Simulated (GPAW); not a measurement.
# MgTe: electron bands

MgTe, hexagonal, space group P6₃mc (No. 186), a = 4.520 Å and c = 7.330 Å. These bands were calculated in GPAW with the PBE functional (a plane-wave cutoff of 450 eV). Dots are the computed points. Zero is the top of the valence band.

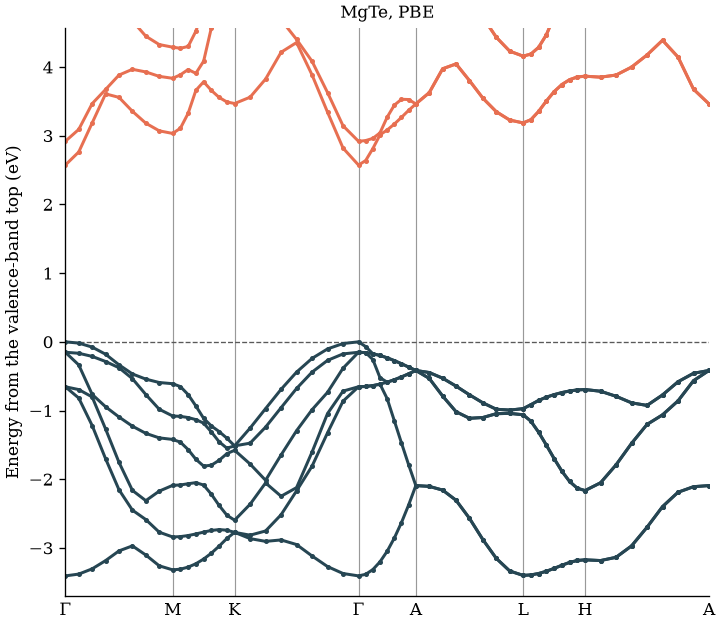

Both band edges lie at Γ on this path. The smallest gap on the path, 2.57 eV, is a vertical one to within 0.01 eV. The top valence bands (6 of them) reach down to −3.4 eV. Gaps from PBE tend to fall short of measured ones, often by a third or more. The run leaves out spin–orbit coupling, which for Te splits and shifts bands noticeably.

| point | highest filled (eV) | lowest empty (eV) | difference (eV) |
| --- | --- | --- | --- |
| Γ | 0.00 | 2.57 | 2.57 |
| M | −0.61 | 3.03 | 3.64 |
| K | −1.51 | 3.47 | 4.98 |
| A | −0.42 | 3.46 | 3.88 |
| L | −0.97 | 3.19 | 4.16 |
| H | −0.69 | 3.87 | 4.56 |

Wall times in the study that this comes from, which may hold more runs than are used here (GPAW, PBE, MgTe, 4 atoms, cutoff 450 eV), all on 4 MPI ranks of Arm Neoverse V2, shared host:

| run | k-mesh | wall time |
| --- | --- | --- |
| SCF | 6×6×4 | 8 s |
| bands | – | 19 s |

Each time is that of one step. Some steps read the files of earlier runs, which need not all be listed here.
